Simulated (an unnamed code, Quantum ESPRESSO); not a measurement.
# BaS (Fm-3m): a worked LO-TO splitting

How high does the longitudinal optical mode of BaS (Fm-3m) lie, given the transverse one, the Born charge and ε∞?

Calculated with Quantum ESPRESSO 7.5; DFT PBE, scalar-relativistic, plane waves, PseudoDojo norm-conserving pseudopotentials.

### 1. Set-up

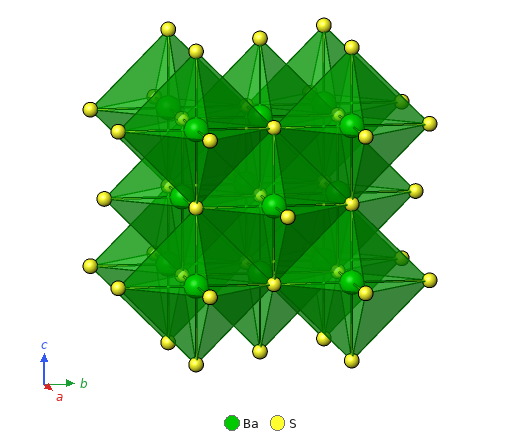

The cell as given, slightly off an axis (barium green, sulfur yellow). This picture shows the conventional cell, with its axes. Some periodic images of atoms are drawn too.

Structure file:

```
CELL_PARAMETERS angstrom
-3.21281 0.00000 3.21281
0.00000 3.21281 3.21281
-3.21281 3.21281 0.00000
ATOMIC_POSITIONS crystal
Ba 0.00000 0.00000 0.00000
S 0.50000 0.50000 0.50000
```

This is the cell after its relaxation at this level of theory, not the database cell from which that began.

### 2. What the response run gave

A linear-response run on the relaxed cell, with the response to an electric field; only its zone-centre results are used. Cutoff 57 Ry, k mesh 6×6×6.

Log:

```text
[banners, grids, parts of the stress and lines that vanish by symmetry left out]
Program PHONON v.7.5
     Reading xml data from directory:

[...]
Exchange-correlation= PBE
                           (   1   4   3   4   0   0   0)
[...]
(   3 q-points):
[...]
kinetic-energy cut-off    =      57.0000  Ry
     charge density cut-off    =     228.0000  Ry
     convergence threshold     =      1.0E-18
[...]
Exchange-correlation= PBE
                           (   1   4   3   4   0   0   0)
[...]
q = (   0.0000000   0.0000000   0.0000000 )
     49 Sym.Ops. (with q -> -q+G )
     G cutoff =  851.5375  (  26133 G-vectors)     FFT grid: ( 45, 45, 45)
     number of k points=    16
[...]
Mode symmetry, O_h (m-3m)  point group:
[...]
Dielectric constant
[...]
End of electric fields calculation
          Dielectric constant in cartesian axis
          (       4.777418617      -0.000000000      -0.000000000 )
          (      -0.000000000       4.777418617      -0.000000000 )
          (       0.000000000       0.000000000       4.777418617 )
          Effective charges (d Force / dE) in cartesian axis without acoustic sum rule applied (asr)
           atom    1  Ba    Mean Z*:        2.60554
      Ex  (        2.60554        0.00000       -0.00000 )
      Ey  (        0.00000        2.60554        0.00000 )
      Ez  (       -0.00000       -0.00000        2.60554 )
           atom    2  S     Mean Z*:       -2.61326
      Ex  (       -2.61326       -0.00000        0.00000 )
      Ey  (       -0.00000       -2.61326       -0.00000 )
      Ez  (        0.00000        0.00000       -2.61326 )
          Effective charges Sum: Mean:       -0.00772
[...]
Effective charges (d Force / dE) in cartesian axis with asr applied:
           atom    1  Ba    Mean Z*:        2.60940
[...]
atom    2  S     Mean Z*:       -2.60940
[...]
Representation #   1 modes #   1   2   3
[...]
End of self-consistent calculation
     Convergence has been achieved
     Representation #   2 modes #   4   5   6
[...]
End of self-consistent calculation
     Convergence has been achieved
[...]
Dielectric constant in cartesian axis
          (       4.777418617      -0.000000000      -0.000000000 )
          (      -0.000000000       4.777418617      -0.000000000 )
          (       0.000000000       0.000000000       4.777418617 )
          Effective charges (d Force / dE) in cartesian axis without acoustic sum rule applied (asr)
           atom    1  Ba    Mean Z*:        2.60554
[...]
q = (    0.000000000   0.000000000   0.000000000 )
[...]
freq (    1) =      -0.035438 [THz] =      -1.182088 [cm-1]
     freq (    2) =      -0.035438 [THz] =      -1.182088 [cm-1]
     freq (    3) =      -0.035438 [THz] =      -1.182088 [cm-1]
     freq (    4) =       4.058015 [THz] =     135.360822 [cm-1]
     freq (    5) =       4.058015 [THz] =     135.360822 [cm-1]
     freq (    6) =       4.058015 [THz] =     135.360822 [cm-1]
[...]
Mode symmetry, O_h (m-3m)  point group:
     freq (   1-   3) =         -1.2  [cm-1]   --> T_1u G_15  G_4- I
     freq (   4-   6) =        135.4  [cm-1]   --> T_1u G_15  G_4- I
[...]
Mode symmetry, D_3d (-3m)  point group:
[...]
Representation #   1 mode #   1
[...]
End of self-consistent calculation
     Convergence has been achieved
     Representation #   2 modes #   2   3
[...]
End of self-consistent calculation
     Convergence has been achieved
     Representation #   3 mode #   4
[...]
Convergence has been achieved
     Representation #   4 modes #   5   6
[...]
Convergence has been achieved
[...]
q = (    0.500000000  -0.500000000   0.500000000 )
[...]
freq (    1) =       2.065242 [THz] =      68.889054 [cm-1]
     freq (    2) =       2.065242 [THz] =      68.889054 [cm-1]
     freq (    3) =       3.890003 [THz] =     129.756540 [cm-1]
     freq (    4) =       4.719234 [THz] =     157.416693 [cm-1]
     freq (    5) =       4.719234 [THz] =     157.416693 [cm-1]
     freq (    6) =       6.590530 [THz] =     219.836412 [cm-1]
[...]
Mode symmetry, D_3d (-3m)  point group:
     freq (   1-   2) =         68.9  [cm-1]   --> E_u  L_3'
     freq (   3-   3) =        129.8  [cm-1]   --> A_2u L_2'
     freq (   4-   5) =        157.4  [cm-1]   --> E_g  L_3
     freq (   6-   6) =        219.8  [cm-1]   --> A_1g L_1
[...]
Mode symmetry, D_4h(4/mmm) point group:
[...]
Representation #   1 mode #   1
[...]
Convergence has been achieved
     Representation #   2 mode #   2
[...]
Convergence has been achieved
     Representation #   3 modes #   3   4
[...]
End of self-consistent calculation
     Convergence has been achieved
     Representation #   4 modes #   5   6
[...]
End of self-consistent calculation
     Convergence has been achieved
[...]
q = (    0.000000000  -1.000000000   0.000000000 )
[...]
freq (    1) =       1.909712 [THz] =      63.701119 [cm-1]
     freq (    2) =       1.909712 [THz] =      63.701119 [cm-1]
     freq (    3) =       2.979998 [THz] =      99.402020 [cm-1]
     freq (    4) =       4.355436 [THz] =     145.281720 [cm-1]
     freq (    5) =       4.355436 [THz] =     145.281720 [cm-1]
     freq (    6) =       5.087079 [THz] =     169.686676 [cm-1]
[...]
Mode symmetry, D_4h(4/mmm) point group:
     freq (   1-   2) =         63.7  [cm-1]   --> E_u  X_5' M_5'
     freq (   3-   3) =         99.4  [cm-1]   --> A_2u X_4' M_4'
     freq (   4-   5) =        145.3  [cm-1]   --> E_u  X_5' M_5'
     freq (   6-   6) =        169.7  [cm-1]   --> A_2u X_4' M_4'

   JOB DONE.
```

```
                       quantity    value
             cell volume Ω (Å³)   66.326
                 mass of Ba (u)  137.327
                  mass of S (u)   32.060
     Born charge of Ba, raw (e)    2.606
      Born charge of S, raw (e)   -2.613
                             ε∞    4.777
ω(TO) after the sum rule (cm⁻¹)    135.4
```

### 3. The calculation

The charges must sum to zero over the cell; taking off their mean, -0.004 e, leaves Z* = 2.609 e on Ba. In the polar mode Ba moves against S, so the reduced mass is μ = 137.33 × 32.06 / 169.39 = 25.992 u.

A longitudinal wave builds up a field that adds to the restoring force: ω(LO)² = ω(TO)² + 4π Z*² / (μ Ω ε∞), in Hartree atomic units. With μ = 47380 electron masses and Ω = 447.59 bohr³ the second term is 8.4453e-07 Ha², or 40680 cm⁻² (1 Ha = 219474.6 cm⁻¹).

So ω(LO) = √(18328 + 40680) = 242.9 cm⁻¹, and by the Lyddane-Sachs-Teller relation ε₀ = ε∞ (ω(LO)/ω(TO))² = 15.38.

### 4. Check against the program

The analysis program adds the same non-analytic term to the full matrix, here for q along (1 0 0).

Log:

```text
[banner, memory and clock lines left out]
Program DYNMAT v.7.5

     Reading Dynamical Matrix from file x.dyn1
     ...Force constants read
     ...epsilon and Z* read

     Polarizability (A^3 units)
     multiply by 0.442646 for Clausius-Mossotti correction
        19.937543   -0.000000    0.000000
        -0.000000   19.937543    0.000000
        -0.000000   -0.000000   19.937543

     IR activities are in (D/A)^2/amu units

# mode   [cm-1]    [THz]      IR
    1      0.00    0.0000    0.0000
    2      0.00    0.0000    0.0000
    3      0.00    0.0000    0.0000
    4    135.38    4.0585    6.0438
    5    135.38    4.0585    6.0438
    6    242.91    7.2824    6.0438
```

ε₀ comes from the program's run without a direction of q.

```
    quantity  by hand  program
ω(LO) (cm⁻¹)    242.9    242.9
          ε₀    15.38    15.38
```

### 5. Results

```json
{
 "TO mode": "135.4 cm⁻¹",
 "LO mode": "242.9 cm⁻¹",
 "static dielectric constant": "15.38"
}
```

**Reading.** The LO mode of BaS (Fm-3m) lies at 243 cm⁻¹, 108 cm⁻¹ above the TO mode; the formula meets the program within 0.1 cm⁻¹, as it must for a cubic crystal with one polar mode. ω(LO)² − ω(TO)² goes with Z*²/ε∞: an error of 5 % in ε∞ would move the LO mode by 4.0 cm⁻¹, and semilocal functionals tend to overestimate ε∞. These are harmonic values at zero temperature, at the volume of this functional, for the structure held cubic; stability elsewhere in the zone is no part of this calculation.

Wall times in the study that this comes from, which may hold more runs than are used here (PBE, BaS, 2 atoms, k-mesh 6×6×6, cutoff 57 Ry), on shared hosts:

| program | run | q-mesh | hardware | runs | wall time |
| --- | --- | --- | --- | --- | --- |
| Quantum ESPRESSO's pw.x | SCF | – | 2 MPI ranks of Arm Neoverse V2 | 1 | 10 s |
| Quantum ESPRESSO's ph.x | phonons by linear response | 2×2×2 | 2 MPI ranks of Arm Neoverse V2 | 1 | 8.4 min |
| Quantum ESPRESSO's dynmat.x | zone-centre modes, IR and Raman | – | 1 thread of Arm Neoverse V2 | 2 | 0.47 s each |

Each time is that of one step. Some steps read the files of earlier runs, which need not all be listed here.

[Host names and launcher messages were left out of these logs when they were recorded.]

[Logs are printed without paths, hosts, clocks, repeated set-up lines and the standing remarks that a program may print on its own settings, such as how far it seeks lower states.]

[Hosts, paths, dates, database ids (printed as entryN), source tags and the programs' standing remarks are cut or masked in the printed files.]
